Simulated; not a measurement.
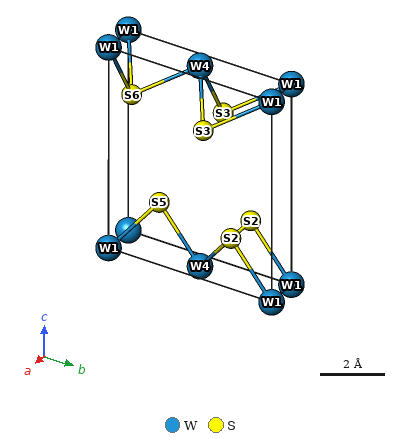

The input geometry (ball-and-stick view of the reduced cell, seen slightly off an axis; atoms are numbered from 1 in the order of the input).

**WS₂: single-point calculation (part 1 of 2)**

WS₂ (R3m, 6 atoms in the cell), computed with DFT LDA+U+J, scalar-relativistic, plane waves, PAW, U = 4 eV, J = 0.9 eV on W atom 1 d; U = 4 eV, J = 0.9 eV on W atom 4 d, spin-polarised.

The structure derives from an entry of the Crystallography Open Database. It belongs to a series of runs on one base structure; here: ferromagnetic start, free, natural orbitals of the symmetric run filled by rank. Figures and captions count atoms from 1; the log counts them from 0 in places.

### The input
```yaml
crystal:
  lattice:
    - [1.57900017, 0.91163617, 6.16332915]
    - [-1.57900017, -0.91163617, 12.3266583]
    - [0.0, -3.64654468, 12.3266583]
  atoms:
    - { symbol: W, position: [0.0, 0.0, 0.0], spin: 2.0 }
    - { symbol: S, position: [0.7503, 0.7503, 0.0] }
    - { symbol: S, position: [0.581, 0.581, 0.0] }
    - { symbol: W, position: [0.0, 0.0, 0.5], spin: 2.0 }
    - { symbol: S, position: [0.7503, 0.7503, 0.5] }
    - { symbol: S, position: [0.581, 0.581, 0.5] }
basis:
  ecutwfc: 420
  ecutrho_ratio: 4
kpoints:
  mp_grid: { grid: [7, 7, 7] }
hamiltonian:
  xc: lda
  hubbard:
    sites:
      - { site: 0, l: d, u: 4.0, j: 0.9, starting_ns: [{ spin: up, occupation_matrix: s0up }, { spin: down, occupation_matrix: s0down }] }
      - { site: 3, l: d, u: 4.0, j: 0.9, starting_ns: [{ spin: up, occupation_matrix: s3up }, { spin: down, occupation_matrix: s3down }] }
    occupation_matrices:
      s0up:
        matrix:
          - [0.96999, 2.0e-05, -1.0e-05, 0.00265, 0.00159]
          - [2.0e-05, 0.02021, -0.00013, 0.00733, -0.01223]
          - [-1.0e-05, -0.00013, 0.02008, -0.0044, 0.00734]
          - [0.00265, 0.00733, -0.0044, 0.27125, -0.41891]
          - [0.00159, -0.01223, 0.00734, -0.41891, 0.71847]
      s0down:
        matrix:
          - [0.02, 0.0, 0.0, 0.0, 0.0]
          - [0.0, 0.02, 0.0, 0.0, 0.0]
          - [0.0, 0.0, 0.02, 0.0, 0.0]
          - [0.0, 0.0, 0.0, 0.02, 0.0]
          - [0.0, 0.0, 0.0, 0.0, 0.02]
      s3up:
        matrix:
          - [0.96999, 2.0e-05, -1.0e-05, 0.00265, 0.00159]
          - [2.0e-05, 0.02021, -0.00013, 0.00733, -0.01223]
          - [-1.0e-05, -0.00013, 0.02008, -0.0044, 0.00734]
          - [0.00265, 0.00733, -0.0044, 0.27125, -0.41891]
          - [0.00159, -0.01223, 0.00734, -0.41891, 0.71847]
      s3down:
        matrix:
          - [0.02, 0.0, 0.0, 0.0, 0.0]
          - [0.0, 0.02, 0.0, 0.0, 0.0]
          - [0.0, 0.0, 0.02, 0.0, 0.0]
          - [0.0, 0.0, 0.0, 0.02, 0.0]
          - [0.0, 0.0, 0.0, 0.0, 0.02]
    ns_hold: { iters: 10 }
scf:
  occupations: { method: gaussian, width: 0.05 }
  lower_state_search: "off"
  max_iter: 150
output:
  forces: true
  stress: true
  eigenvalues: true
  populations: true
  hubbard: { sites: [{ site: 0, l: d }, { site: 3, l: d }] }
  write_density: true
  write_potential: true
  elf: true
  volumetric_format: npy
magnetization:
  spin_polarized: true
```

Machine: 4 threads of Arm Neoverse V2, 128 GiB of memory available, shared host.

Launch command:
```bash
dft run input.yaml --threads 4 --pin off --max-ram 6144MiB --backend cpu --events-out ev --progress --plain --runs-dir out
```

### What the program printed
```
Warning: crystal.symmetry: narrowed to the stabiliser of the occupation matrices — unitary ops 4 → 2; lowered by the specified shells (site 0, l: d), (site 3, l: d); largest admitted image defect 2.2e-16, smallest excluded 7.0e-1 — at a splitting's scale: the group the occupation matrices' own texture admits
basis.fft_grid_basis auto: the FFT boxes are laid along the combinations [[1, 0, 0], [-2, 1, 0], [0, -1, 1]] of the cell's own vectors, 6.427, 5.470 and 3.158 Å long. The dense box has 45×40×24 points. Along the cell's own vectors, as sized, it would have 45×90×90, 8.44 times as many. basis.fft_grid_basis: typed keeps the cell's own vectors: state it where this run's energies or levels are differenced outside the engine with another run's, or held beside a run that keeps those vectors. Those combinations have planes normal to reciprocal vector 3, as the cell's own vectors have. Each planar average written beside output.write_density, output.write_potential has a row for each plane of the box: 24. The volumetric files lie along those combinations, not along the cell's own vectors: a cube or XSF file states them, and fields.json those of NumPy files.
W: projections on atomic orbitals take those of the free atom [Kr 4d10 4f14] 5s2 5p6 5d4 6s2, of charge +0.00 (hamiltonian.pseudopotentials.projection_atoms); the dataset's partial waves leave at most 6.5e-5 of an orbital's norm unspanned inside its sphere
S: projections on atomic orbitals take those of the free atom [Ne] 3s2 3p4, of charge +0.00 (hamiltonian.pseudopotentials.projection_atoms); the dataset's partial waves leave at most 1.6e-7 of an orbital's norm unspanned inside its sphere
Engine: dft, aarch64-unknown-linux-gnu
Pseudopotentials: kind: paw
Pseudopotential: W, paw, valence charge 14, recommended cutoff 420 eV (normal), W.paw
Pseudopotential: S, paw, valence charge 6, recommended cutoff 420 eV (normal), S.paw
Functional definition: SPW92
  exchange = slater_x
  correlation = pw_c
Crystal: 6 atoms, lattice volume = 106.463 Å³
Basis set: ecut = 420 eV, 2053 PW (Γ), FFT grids on a1, −2a1+a2, −a2+a3
Bands: 34, of which v1, the nominal top of the filled ones, is band 26 counted from 1 (25 counted from 0)
Symmetry: 2 space group operations
k-points: 172 of 343 (time reversal used)
Non-local potential: W, projectors of the file, l = 0: 3, l = 1: 2, l = 2: 2, l = 3: 1
Non-local potential: S, projectors of the file, l = 0: 2, l = 1: 2, l = 2: 2
PAW form: soft (Blöchl's): semilocal exchange-correlation on the pseudo side does not see the compensation charge
PAW frozen core: W, regenerated for the run's functional, and the local potential with it (the file was generated under x = pbe(κ = 0.804, μ = 0.2195149727645171), c = pbe(β = 0.06672455060314922))
PAW frozen core: S, regenerated for the run's functional, and the local potential with it (the file was generated under x = pbe(κ = 0.804, μ = 0.2195149727645171), c = pbe(β = 0.06672455060314922))
PAW one-centre angular grid: W, 590 points (default); XC on 64 Gauss nodes
PAW one-centre angular grid: S, 110 points (default); XC on 64 Gauss nodes
Initial density: superposition of atomic densities (chi_scale 0.1, normalization cell)
Starting moments: Σ|m| = 4 μB on 2 of 6 sites
Initial wavefunctions: pseudopotential atomic-orbital guess
Functional: x = slater, c = lda
SCF iter   1: F=—  HF=-23730.503337 eV  |F-HF|=—  |Δ(HF+E_count)|=         —  Δρ=6.29e-2 (↑6.29e-2 ↓4.08e-2)  dr2=4.19e0  dr2_m=1.93e0  M=0.987 μB ∫|m|=1.668 μB  β_m=0.30  ethr=3.10e-3  ⟨swp⟩=7.4  Hψ=56277  notcnv=0
preconditioner: auto → Kerker (q_TF=auto, 2.421 Å⁻¹)  [metal: Δε(μ)=0.006 eV  Ē_g=9.530 eV  σ=0.050 eV  W_gap=0.06  n_scr=30 (ndim 8)  ℏωp=21.6 eV  f_vac=0.001  D(μ)=2.28/eV (n_scr^D=8)]
spin=Collinear: Kerker preconditioning applied to the charge; magnetization (m = ρ↑ − ρ↓) channel mixes plain (no charge-response kernel on spin).
SCF iter   2: F=—  HF=-23729.978092 eV  |F-HF|=—  |Δ(HF+E_count)|=   5.25e-1  Δρ=4.21e-2 (↑4.21e-2 ↓3.05e-2)  dr2=1.51e0  dr2_m=9.82e-1  M=0.900 μB ∫|m|=1.637 μB  β_m=0.30  ethr=3.10e-3  ⟨swp⟩=2.6  Hψ=19227  notcnv=0  defer=614
SCF iter   3: F=—  HF=-23729.720603 eV  |F-HF|=—  |Δ(HF+E_count)|=   2.57e-1  Δρ=2.45e-2 (↑2.20e-2 ↓2.45e-2)  dr2=4.55e-1  dr2_m=4.79e-1  M=0.865 μB ∫|m|=1.660 μB  β_m=0.30  ethr=2.91e-3  ⟨swp⟩=2.4  Hψ=18637  notcnv=0  defer=612
SCF iter   4: F=—  HF=-23729.726255 eV  |F-HF|=—  |Δ(HF+E_count)|=   5.65e-3  Δρ=1.87e-2 (↑1.87e-2 ↓1.54e-2)  dr2=7.33e-2  dr2_m=2.75e-1  M=0.747 μB ∫|m|=1.551 μB  β_m=0.30  ethr=8.75e-4  ⟨swp⟩=2.7  Hψ=19049  notcnv=0  defer=584
SCF iter   5: F=—  HF=-23729.752043 eV  |F-HF|=—  |Δ(HF+E_count)|=   2.58e-2  Δρ=1.26e-2 (↑1.22e-2 ↓1.26e-2)  dr2=1.90e-2  dr2_m=1.47e-1  M=0.690 μB ∫|m|=1.522 μB  β_m=0.30  ethr=1.41e-4  ⟨swp⟩=2.1  Hψ=19503  notcnv=0  defer=588
SCF iter   6: F=—  HF=-23729.772426 eV  |F-HF|=—  |Δ(HF+E_count)|=   2.04e-2  Δρ=9.25e-3 (↑9.25e-3 ↓8.75e-3)  dr2=1.93e-3  dr2_m=7.85e-2  M=0.662 μB ∫|m|=1.489 μB  β_m=0.30  ethr=3.66e-5  ⟨swp⟩=2.1  Hψ=17514  notcnv=0  defer=588
SCF iter   7: F=—  HF=-23729.785326 eV  |F-HF|=—  |Δ(HF+E_count)|=   1.29e-2  Δρ=6.70e-3 (↑6.70e-3 ↓6.66e-3)  dr2=8.08e-4  dr2_m=4.33e-2  M=0.626 μB ∫|m|=1.466 μB  β_m=0.30  ethr=3.72e-6  ⟨swp⟩=2.1  Hψ=17440  notcnv=0  defer=588
SCF iter   8: F=—  HF=-23729.792801 eV  |F-HF|=—  |Δ(HF+E_count)|=   7.48e-3  Δρ=4.96e-3 (↑4.96e-3 ↓4.94e-3)  dr2=8.00e-5  dr2_m=2.39e-2  M=0.603 μB ∫|m|=1.447 μB  β_m=0.30  ethr=1.55e-6  ⟨swp⟩=2.2  Hψ=17109  notcnv=0  defer=588
Mixer restart at iter 8: flushing history
spin-set hold released at iteration 8 (site moments contracting): the magnetisation degrees of freedom join the quasi-Newton model from the next iteration; the mixer history was flushed
SCF iter   9: F=—  HF=-23729.797094 eV  |F-HF|=—  |Δ(HF+E_count)|=   4.29e-3  Δρ=3.71e-3 (↑3.71e-3 ↓3.70e-3)  dr2=5.37e-5  dr2_m=1.34e-2  M=0.583 μB ∫|m|=1.432 μB  β_m=0.65  ethr=1.54e-7  ⟨swp⟩=2.0  Hψ=19802  notcnv=0  defer=588
SCF iter  10: F=—  HF=-23729.803073 eV  |F-HF|=—  |Δ(HF+E_count)|=   5.98e-3  Δρ=2.64e-4 (↑2.64e-4 ↓2.43e-4)  dr2=1.60e-5  dr2_m=5.74e-5  M=0.528 μB ∫|m|=1.386 μB  β_m=0.82  ethr=1.03e-7  ⟨swp⟩=3.0  Hψ=24959  notcnv=0  defer=588
SCF iter  11: F=—  HF=-23729.803127 eV  |F-HF|=—  |Δ(HF+E_count)|=   5.36e-5  Δρ=8.12e-5 (↑8.12e-5 ↓8.05e-5)  dr2=2.96e-6  dr2_m=5.79e-6  M=0.526 μB ∫|m|=1.381 μB  β_m=0.82  ethr=3.08e-8  ⟨swp⟩=2.0  Hψ=19686  notcnv=0  defer=588
Mixer restart at iter 11: flushing history
SCF iter  12: F=—  HF=-23729.840201 eV  |F-HF|=—  |Δ(HF+E_count)|=         —  Δρ=1.69e-4 (↑1.33e-4 ↓1.69e-4)  dr2=3.35e-5  dr2_m=1.88e-5  M=0.520 μB ∫|m|=1.377 μB  β_m=0.82  ethr=5.69e-9  ⟨swp⟩=2.6  Hψ=17127  notcnv=0  defer=588
SCF iter  13: F=—  HF=-23734.940532 eV  |F-HF|=—  |Δ(HF+E_count)|=    5.10e0  Δρ=1.42e-2 (↑9.55e-3 ↓1.42e-2)  dr2=8.14e-1  dr2_m=6.42e-2  M=0.069 μB ∫|m|=0.795 μB  β_m=0.19  ethr=5.69e-9  ⟨swp⟩=6.5  Hψ=53367  notcnv=0  defer=592
SCF iter  14: F=—  HF=-23735.102384 eV  |F-HF|=—  |Δ(HF+E_count)|=   1.62e-1  Δρ=1.15e-2 (↑8.38e-3 ↓1.15e-2)  dr2=4.70e-1  dr2_m=5.37e-2  M=0.051 μB ∫|m|=0.710 μB  β_m=0.24  ethr=5.69e-9  ⟨swp⟩=5.1  Hψ=45459  notcnv=0  defer=624
SCF iter  15: F=—  HF=-23735.184764 eV  |F-HF|=—  |Δ(HF+E_count)|=   8.24e-2  Δρ=5.51e-3 (↑5.51e-3 ↓5.29e-3)  dr2=4.73e-2  dr2_m=2.30e-2  M=0.007 μB ∫|m|=0.568 μB  β_m=0.38  ethr=5.69e-9  ⟨swp⟩=6.1  Hψ=48151  notcnv=0  defer=624
SCF iter  16: F=—  HF=-23735.508727 eV  |F-HF|=—  |Δ(HF+E_count)|=   3.24e-1  Δρ=3.67e-3 (↑3.67e-3 ↓1.76e-3)  dr2=1.08e-2  dr2_m=5.97e-3  M=0.000 μB ∫|m|=0.333 μB  β_m=0.69  ethr=5.69e-9  ⟨swp⟩=5.6  Hψ=44590  notcnv=0  defer=625
SCF iter  17: F=—  HF=-23735.631992 eV  |F-HF|=—  |Δ(HF+E_count)|=   1.23e-1  Δρ=1.64e-3 (↑1.64e-3 ↓9.92e-4)  dr2=4.58e-3  dr2_m=1.49e-3  M=0.000 μB ∫|m|=0.092 μB  β_m=0.84  ethr=5.69e-9  ⟨swp⟩=5.4  Hψ=44783  notcnv=0  defer=604
SCF iter  18: F=—  HF=-23735.637340 eV  |F-HF|=—  |Δ(HF+E_count)|=   5.35e-3  Δρ=5.85e-4 (↑5.85e-4 ↓4.56e-4)  dr2=4.86e-4  dr2_m=2.38e-4  M=0.000 μB ∫|m|=0.045 μB  β_m=0.92  ethr=5.69e-9  ⟨swp⟩=4.0  Hψ=34102  notcnv=0  defer=604
SCF iter  19: F=—  HF=-23735.638523 eV  |F-HF|=—  |Δ(HF+E_count)|=   1.18e-3  Δρ=1.53e-4 (↑1.18e-4 ↓1.53e-4)  dr2=4.15e-5  dr2_m=1.38e-5  M=0.000 μB ∫|m|=0.013 μB  β_m=0.96  ethr=5.69e-9  ⟨swp⟩=4.2  Hψ=32312  notcnv=0  defer=604
SCF iter  20: F=—  HF=-23735.638641 eV  |F-HF|=—  |Δ(HF+E_count)|=   1.18e-4  Δρ=3.99e-5 (↑3.99e-5 ↓3.96e-5)  dr2=1.78e-6  dr2_m=1.15e-6  M=0.000 μB ∫|m|=0.003 μB  β_m=0.98  ethr=5.69e-9  ⟨swp⟩=3.0  Hψ=24834  notcnv=0  defer=604
SCF iter  21: F=—  HF=-23735.638647 eV  |F-HF|=—  |Δ(HF+E_count)|=   5.92e-6  Δρ=8.94e-6 (↑8.00e-6 ↓8.94e-6)  dr2=8.05e-8  dr2_m=5.58e-8  M=0.000 μB ∫|m|=0.001 μB  β_m=0.99  ethr=1.92e-10  ⟨swp⟩=14.2  Hψ=95095  notcnv=0
iter 22 did not close the SCF: its close was put off for a magnetic moment that had not settled (scf_convergence_deferred on its scf_iter line)
SCF iter  22: F=-23735.638647 eV  HF=-23735.638647 eV  |F-HF|=1.12e-8  |Δ(HF+E_count)|=   3.43e-7  Δρ=2.37e-6 (↑2.37e-6 ↓2.26e-6)  dr2=5.32e-9  dr2_m=3.74e-9  M=0.000 μB ∫|m|=0.000 μB  β_m=1.00  ethr=1.55e-10  ⟨swp⟩=9.0  Hψ=72331  notcnv=0
iter 23 did not close the SCF: its close was put off for a magnetic moment that had not settled (scf_convergence_deferred on its scf_iter line)
SCF iter  23: F=-23735.638647 eV  HF=-23735.638647 eV  |F-HF|=5.64e-10  |Δ(HF+E_count)|=   2.65e-8  Δρ=6.77e-7 (↑6.77e-7 ↓5.26e-7)  dr2=6.30e-10  dr2_m=2.63e-10  M=0.000 μB ∫|m|=0.000 μB  β_m=1.00  ethr=1.02e-11  ⟨swp⟩=6.0  Hψ=69654  notcnv=0
SCF iter  24: F=-23735.638647 eV  HF=-23735.638647 eV  |F-HF|=1.24e-10  |Δ(HF+E_count)|=   1.59e-9  Δρ=2.43e-7 (↑2.15e-7 ↓2.43e-7)  dr2=8.07e-11  dr2_m=3.86e-11  M=0.000 μB ∫|m|=0.000 μB  ethr=1.21e-12  ⟨swp⟩=5.0  Hψ=61596  notcnv=0
WARN: the starting moments were not kept: the SCF closed with an absolute magnetisation of 2.1e-5 μB, where they sum to 4 μB in size (2 sites). That is at most 0.1 of that sum. Measured as dr2_m measures the in/out step, that magnetisation stands 4.9e-11 eV from none, at or under the dr2_threshold of 1.0e-7 eV: it is no larger than a step whose dr2_m would equal this threshold. The system may hold no moment; this SCF shows only that its start led to no more than that. To try another start: raise the starting moments (crystal.atoms[].spin, magnetization.per_species, magnetization.initial_magnetization, or on a non-collinear deck that types none of these the spinor_matrix: blocks that start its atoms; where the total moment is fixed, keep their sum and leave initial_magnetization as it is; typed ones take the place of any that the run laid by itself, positive ones on a crystal's lanthanoids without a Hubbard term where scf.initial_density.shell_occupations: [] is typed) or, if the notice of its spin-set hold's release reads "site moments contracting" or "site moments show no strong build", lengthen the hold (scf.mixing.spin_hold: { on: { confirm: 4 } }). Each may lead to a state that holds a moment. A second SCF, from the converged charge density, with the starting moments and any scf.initial_density.shell_occupations laid on it anew, would have followed, and was not run: the deck does not ask for one (magnetization.retry_lost_moments is false, the default). To let it run, set magnetization.retry_lost_moments: true and run the deck again, where that key's refused combinations let it; where memory then withholds it, that run's warning says so.
WARN: hamiltonian.hubbard: on 4 of 4 specified blocks the occupation matrix of this SCF's result fails the test of the specified filling. At site 0 ↑ (sites count from 0 in the list of atoms of the cell that this SCF solves) the least filled combination of the orbitals specified full has occupation 0.512, and the fullest combination of the orbitals specified empty has occupation 0.512; the filling counts as kept where the first is at least 0.75 and exceeds the second by more than 0.25. The same holds at site 0 ↓, site 3 ↑, site 3 ↓. The state of this SCF's result may not hold the specified filling, though these bounds can also misjudge a state that does. This warning does not say which state is lower in energy, or whether the specified filling is a self-consistent state at all; see hamiltonian.hubbard.sites[].starting_ns, Limitations, and scf.initial_density.shell_occupations in the input reference
SCF 1 converged in 24 iterations: F = -23735.638647 eV  dr2 = 8.07e-11
  greatest PAW one-centre occupation: 1.000 electrons in one spin orbital (limit 2), on the W atom at site 3 (counted from 0), in its partial waves of l = 0
```

Timing: the run behind this (6 atoms in its input) needed 2.1 min of wall time on 4 threads of Arm Neoverse V2. The machine was shared with other jobs. The program was a development build.
